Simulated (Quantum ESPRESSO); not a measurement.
# MoP (P-6m2): functionals and potentials for phonons

Wanted: the same phonon run on MoP (P-6m2) at several levels.

Method: DFT LDA, scalar-relativistic, plane waves, PseudoDojo norm-conserving pseudopotentials, in Quantum ESPRESSO 7.5.

## 1. Starting point

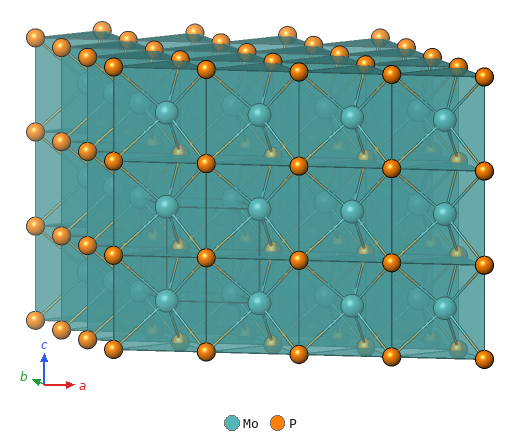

The cell as given, slightly off an axis (molybdenum teal, phosphorus orange). 3×3×2 cells are drawn. Some periodic images of atoms are drawn too.

## 2. A first look

A cheap run with smearing and empty bands tells whether the crystal has a gap, which decides between fixed occupations and smearing later on.

probe.in reads:

```
&CONTROL
  calculation = 'scf'
  prefix      = 'x'
  outdir      = './tmp'
  pseudo_dir  = './pseudo'
  tprnfor     = .true.
  tstress     = .true.
  verbosity   = 'high'
/
&SYSTEM
  ibrav       = 4
  celldm(1)   = 6.0905873
  celldm(3)   = 0.99007136
  nat         = 2
  ntyp        = 2
  ecutwfc     = 80.0
  occupations = 'smearing'
  smearing    = 'gaussian'
  degauss     = 0.01
/
&ELECTRONS
  conv_thr         = 1.0d-07
  mixing_beta      = 0.7
  electron_maxstep = 100
/
ATOMIC_SPECIES
 Mo     95.9500  Mo.upf
 P      30.9738  P.upf
ATOMIC_POSITIONS crystal
 Mo     0.000000000   0.000000000   0.000000000
 P      0.333333333   0.666666667   0.500000000
K_POINTS automatic
 6 6 6 0 0 0
```

Command:

```bash
$ OMP_NUM_THREADS=1 mpirun -n 4 pw.x -nk 4 -in probe.in > probe.out
```

What it wrote:

```text
[banners, grids, parts of the stress and lines that vanish by symmetry left out]
Program PWSCF v.7.5
     bravais-lattice index     =            4
     lattice parameter (alat)  =       6.0906  a.u.
[...]
kinetic-energy cutoff     =      80.0000  Ry
     charge density cutoff     =     320.0000  Ry
     scf convergence threshold =      1.0E-07
[...]
Exchange-correlation= SLA  PW   NOGX NOGC
                           (   1   4   0   0   0   0   0)
[...]
12 Sym. Ops. (no inversion) found
[...]
(     0          1          0      )
                  (     0          0          1      )
[...]
(  0.0000000  1.0000000  0.0000000 )
                  (  0.0000000  0.0000000  1.0000000 )
[...]
(     1          1          0      )
                  (     0          0         -1      )
[...]
(  0.0000000  0.0000000  1.0000000 )
[...]
(    -1          0          0      )
                  (     0          0          1      )
[...]
( -0.8660254 -0.5000000  0.0000000 )
                  (  0.0000000  0.0000000  1.0000000 )
[...]
number of k points=    28  Gaussian smearing, width (Ry)=  0.0100
[...]
End of self-consistent calculation
[...]
the Fermi energy is    17.2012 ev
!    total energy              =    -154.76223222 Ry
[...]
convergence has been achieved in   6 iterations
[...]
atom    1 type  1   force =     0.00000000    0.00000000    0.00000000
     atom    2 type  2   force =     0.00000000    0.00000000    0.00000000
[...]
Total force =     0.000000     Total SCF correction =     0.000000
[...]
total   stress  (Ry/bohr**3)                   (kbar)     P=      -70.48
[...]
XML data file, charge density, pseudopotentials, collected wavefunctions

   JOB DONE.
```

It took 5.3 s on 4 MPI ranks of Intel Xeon at 2.70GHz, shared host.

This step gave:

```yaml
volume_per_atom: 14.35 Å³
pressure: -7.048 GPa
gap_on_the_k_mesh: 0 eV
```

No gap opens on this mesh, so smearing is kept; the start stands at -7.0 GPa.

## 3. Relaxing the cell and atoms

The relaxation runs at a cutoff a fifth above that of the response, since stress converges more slowly with the basis than frequencies do. Forces and stress are brought to rest with tight thresholds.

relax.in reads:

```
&CONTROL
  calculation   = 'vc-relax'
  prefix        = 'x'
  outdir        = './tmp'
  pseudo_dir    = './pseudo'
  tprnfor       = .true.
  tstress       = .true.
  forc_conv_thr = 2.0d-05
  etot_conv_thr = 1.0d-07
  nstep         = 40
/
&SYSTEM
  ibrav       = 4
  celldm(1)   = 6.0905873
  celldm(3)   = 0.99007136
  nat         = 2
  ntyp        = 2
  ecutwfc     = 96
  occupations = 'smearing'
  smearing    = 'mv'
  degauss     = 0.02
/
&ELECTRONS
  conv_thr         = 1.0d-11
  mixing_beta      = 0.7
  electron_maxstep = 100
/
&IONS
/
&CELL
  press_conv_thr = 0.2
/
ATOMIC_SPECIES
 Mo     95.9500  Mo.upf
 P      30.9738  P.upf
ATOMIC_POSITIONS crystal
 Mo     0.000000000   0.000000000   0.000000000
 P      0.333333333   0.666666667   0.500000000
K_POINTS automatic
 15 15 12 0 0 0
```

Command:

```bash
$ OMP_NUM_THREADS=1 mpirun -n 4 pw.x -nk 4 -in relax.in > relax.out
```

What it wrote:

```text
[banners, grids, parts of the stress and lines that vanish by symmetry left out]
[banner, memory and clock lines left out]
Program PWSCF v.7.5

[...]
kinetic-energy cutoff     =      96.0000  Ry
     charge density cutoff     =     384.0000  Ry
     scf convergence threshold =      1.0E-11
[...]
energy convergence thresh.=      1.0E-07
     force convergence thresh. =      2.0E-05
     press convergence thresh. =      2.0E-01
     Exchange-correlation= SLA  PW   NOGX NOGC
                           (   1   4   0   0   0   0   0)
[...]
12 Sym. Ops. (no inversion) found
[...]
number of k points=   189  Marzari-Vanderbilt smearing, width (Ry)=  0.0200
[...]
End of self-consistent calculation
[...]
the Fermi energy is    17.1301 ev
!    total energy              =    -154.76267008 Ry
[...]
convergence has been achieved in  10 iterations
[...]
atom    1 type  1   force =     0.00000000    0.00000000    0.00000000
     atom    2 type  2   force =     0.00000000    0.00000000    0.00000000
     Total force =     0.000000     Total SCF correction =     0.000000
[...]
total   stress  (Ry/bohr**3)                   (kbar)     P=      -72.52
[...]
number of bfgs steps    =   0
[...]
CELL_PARAMETERS (alat=  6.09058730)
[...]
ATOMIC_POSITIONS (crystal)
Mo               0.0000000000        0.0000000000        0.0000000000
P                0.3333333330        0.6666666670        0.5000000000
[...]
New effective cutoffs (rho, wfc):  394.30   98.87
[...]
End of self-consistent calculation
[...]
the Fermi energy is    17.9093 ev
!    total energy              =    -154.76408464 Ry
[...]
convergence has been achieved in   7 iterations
[...]
atom    1 type  1   force =     0.00000000    0.00000000    0.00000000
     atom    2 type  2   force =    -0.00000000   -0.00000000    0.00000000
     Total force =     0.000000     Total SCF correction =     0.000000
[...]
total   stress  (Ry/bohr**3)                   (kbar)     P=       17.37
[...]
number of bfgs steps    =   1
[...]
CELL_PARAMETERS (alat=  6.09058730)
[...]
ATOMIC_POSITIONS (crystal)
Mo               0.0000000000        0.0000000000        0.0000000000
P                0.3333333330        0.6666666670        0.5000000000
[...]
New effective cutoffs (rho, wfc):  391.82   98.19
[...]
End of self-consistent calculation
[...]
the Fermi energy is    17.7624 ev
!    total energy              =    -154.76416737 Ry
[...]
convergence has been achieved in   7 iterations
[...]
atom    1 type  1   force =     0.00000000    0.00000000    0.00000000
     atom    2 type  2   force =     0.00000000    0.00000000    0.00000000
     Total force =     0.000000     Total SCF correction =     0.000000
[...]
total   stress  (Ry/bohr**3)                   (kbar)     P=       -1.13
[...]
number of bfgs steps    =   2
[...]
CELL_PARAMETERS (alat=  6.09058730)
[...]
ATOMIC_POSITIONS (crystal)
[...]
New effective cutoffs (rho, wfc):  391.75   98.16
[...]
End of self-consistent calculation
[...]
the Fermi energy is    17.7722 ev
!    total energy              =    -154.76416863 Ry
[...]
convergence has been achieved in   7 iterations
[...]
atom    1 type  1   force =    -0.00000000   -0.00000000   -0.00000000
     atom    2 type  2   force =     0.00000000    0.00000000    0.00000000
     Total force =     0.000000     Total SCF correction =     0.000000
[...]
total   stress  (Ry/bohr**3)                   (kbar)     P=       -0.26
[...]
number of bfgs steps    =   3
[...]
CELL_PARAMETERS (alat=  6.09058730)
[...]
ATOMIC_POSITIONS (crystal)
[...]
New effective cutoffs (rho, wfc):  391.72   98.10
[...]
End of self-consistent calculation
[...]
the Fermi energy is    17.7778 ev
!    total energy              =    -154.76416905 Ry
[...]
convergence has been achieved in   6 iterations
[...]
atom    1 type  1   force =     0.00000000    0.00000000    0.00000000
     atom    2 type  2   force =     0.00000000    0.00000000    0.00000000
     Total force =     0.000000     Total SCF correction =     0.000000
[...]
total   stress  (Ry/bohr**3)                   (kbar)     P=        0.06
[...]
number of bfgs steps    =   4
[...]
small trust_radius: resetting bfgs history
[...]
CELL_PARAMETERS (alat=  6.09058730)
[...]
ATOMIC_POSITIONS (crystal)
[...]
New effective cutoffs (rho, wfc):  391.72   98.10
[...]
End of self-consistent calculation
[...]
the Fermi energy is    17.7772 ev
!    total energy              =    -154.76416905 Ry
[...]
convergence has been achieved in   4 iterations
[...]
atom    1 type  1   force =     0.00000000    0.00000000    0.00000000
     atom    2 type  2   force =     0.00000000    0.00000000    0.00000000
     Total force =     0.000000     Total SCF correction =     0.000000
[...]
total   stress  (Ry/bohr**3)                   (kbar)     P=       -0.02
[...]
bfgs converged in   6 scf cycles and   5 bfgs steps
[...]
End of BFGS Geometry Optimization
     Final enthalpy           =    -154.7641690513 Ry
     File ./tmp/x.bfgs deleted, as requested
[...]
CELL_PARAMETERS (alat=  6.09058730)
[...]
ATOMIC_POSITIONS (crystal)
Mo              -0.0000000000       -0.0000000000       -0.0000000000
P                0.3333333330        0.6666666670        0.5000000000
[...]
Final scf calculation at the relaxed structure.
[...]
kinetic-energy cutoff     =      96.0000  Ry
     charge density cutoff     =     384.0000  Ry
     scf convergence threshold =      1.0E-13
[...]
press convergence thresh. =      2.0E-01
     Exchange-correlation= SLA  PW   NOGX NOGC
                           (   1   4   0   0   0   0   0)
[...]
12 Sym. Ops. (no inversion) found
[...]
number of k points=   189  Marzari-Vanderbilt smearing, width (Ry)=  0.0200
[...]
c_bands:  1 eigenvalues not converged
     c_bands:  1 eigenvalues not converged
     c_bands:  1 eigenvalues not converged
     c_bands:  1 eigenvalues not converged
[...]
c_bands:  1 eigenvalues not converged
     c_bands:  1 eigenvalues not converged
[...]
End of self-consistent calculation
[...]
the Fermi energy is    17.7772 ev
!    total energy              =    -154.76416297 Ry
[...]
convergence has been achieved in  12 iterations
[...]
atom    1 type  1   force =     0.00000000    0.00000000    0.00000000
     atom    2 type  2   force =     0.00000000    0.00000000    0.00000000
     Total force =     0.000000     Total SCF correction =     0.000000
[...]
total   stress  (Ry/bohr**3)                   (kbar)     P=       -0.03
[...]
XML data file, charge density, pseudopotentials, collected wavefunctions
```

The job ended after 4.1 min (4 MPI ranks).

Relaxation path:

```
step  energy less that of the first step (eV)  largest force (eV/Å)  pressure (GPa)  volume (Å³)
   1                                   0.0000                0.0000           -7.25        28.71
   2                                  -0.0192                0.0000            1.74        27.66
   3                                  -0.0204                0.0000           -0.11        27.85
   4                                  -0.0204                0.0000           -0.03        27.84
   5                                  -0.0204                0.0000            0.01        27.83
   6                                  -0.0204                0.0000            0.00        27.83
   7                                  -0.0203                0.0000            0.00        27.83
```

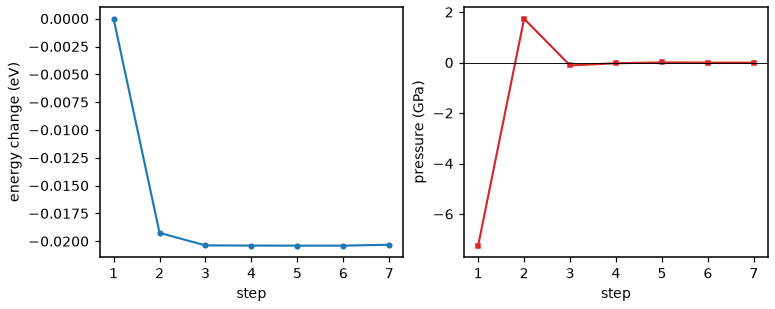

Energy and pressure along the relaxation.

```
conventional cell, symmetrised  before  after  change
                         a (Å)   3.223  3.191  -1.0 %
                         b (Å)   3.223  3.191  -1.0 %
                         c (Å)   3.191  3.157  -1.1 %
              volume (Å³/atom)   14.35  13.92  -3.0 %
```

The relaxed structure:

```
Mo P
1.0
     3.19096    0.00000    0.00000
    -1.59548    2.76345    0.00000
     0.00000    0.00000    3.15657
Mo P
1 1
Direct
  0.00000 0.00000 0.00000
  0.33333 0.66667 0.50000
```

The last row of the table of steps is pw.x's closing run on a basis chosen anew for the final cell, so its energy can jump.

Numbers from this step:

| Quantity | Value |
| --- | --- |
| volume per atom | 13.92 Å³ |
| pressure | -0.002333 GPa |

The volume changes by -3.0 % from the cell with which this run began.

## 4. Ground state

The response is built on this ground state, so it is converged far tighter than an energy would need. Smearing stays on, as the first look found no gap above 0.3 eV.

scf.in reads:

```
&CONTROL
  calculation = 'scf'
  prefix      = 'x'
  outdir      = './tmp'
  pseudo_dir  = './pseudo'
  tprnfor     = .true.
  tstress     = .true.
/
&SYSTEM
  ibrav       = 4
  celldm(1)   = 6.03004125
  celldm(3)   = 0.98922129
  nat         = 2
  ntyp        = 2
  ecutwfc     = 80.0
  occupations = 'smearing'
  smearing    = 'mv'
  degauss     = 0.02
/
&ELECTRONS
  conv_thr         = 1.0d-12
  mixing_beta      = 0.7
  electron_maxstep = 100
/
ATOMIC_SPECIES
 Mo     95.9500  Mo.upf
 P      30.9738  P.upf
ATOMIC_POSITIONS crystal
 Mo     0.000000000   0.000000000   0.000000000
 P      0.333333333   0.666666667   0.500000000
K_POINTS automatic
 15 15 12 0 0 0
```

Command:

```bash
$ OMP_NUM_THREADS=1 mpirun -n 4 pw.x -nk 4 -in scf.in > scf.out
```

What it wrote:

```text
[banners, grids, parts of the stress and lines that vanish by symmetry left out]
[banner, memory and clock lines left out]
Program PWSCF v.7.5

[...]
kinetic-energy cutoff     =      80.0000  Ry
     charge density cutoff     =     320.0000  Ry
     scf convergence threshold =      1.0E-12
[...]
Exchange-correlation= SLA  PW   NOGX NOGC
                           (   1   4   0   0   0   0   0)
[...]
12 Sym. Ops. (no inversion) found
[...]
number of k points=   189  Marzari-Vanderbilt smearing, width (Ry)=  0.0200
[...]
End of self-consistent calculation
[...]
the Fermi energy is    17.7772 ev
!    total energy              =    -154.76411879 Ry
[...]
convergence has been achieved in  11 iterations
[...]
atom    1 type  1   force =     0.00000000    0.00000000    0.00000000
     atom    2 type  2   force =    -0.00000000   -0.00000000    0.00000000
     Total force =     0.000000     Total SCF correction =     0.000000
[...]
total   stress  (Ry/bohr**3)                   (kbar)     P=       -0.10
[...]
XML data file, charge density, pseudopotentials, collected wavefunctions
```

Elapsed: 24 s, on 4 MPI ranks.

Read from the output:

```
pressure : -0.01 GPa
```

The cell stands at -0.01 GPa, close enough for phonons.

(Part 1 of 4 ends here.)

[Host names and launcher messages were left out of these logs when they were recorded.]

[Logs are printed without paths, hosts, clocks, repeated set-up lines and the standing remarks that a program may print on its own settings, such as how far it seeks lower states.]

[Hosts, paths, dates, database ids (printed as entryN), source tags and the programs' standing remarks are cut or masked in the printed files.]
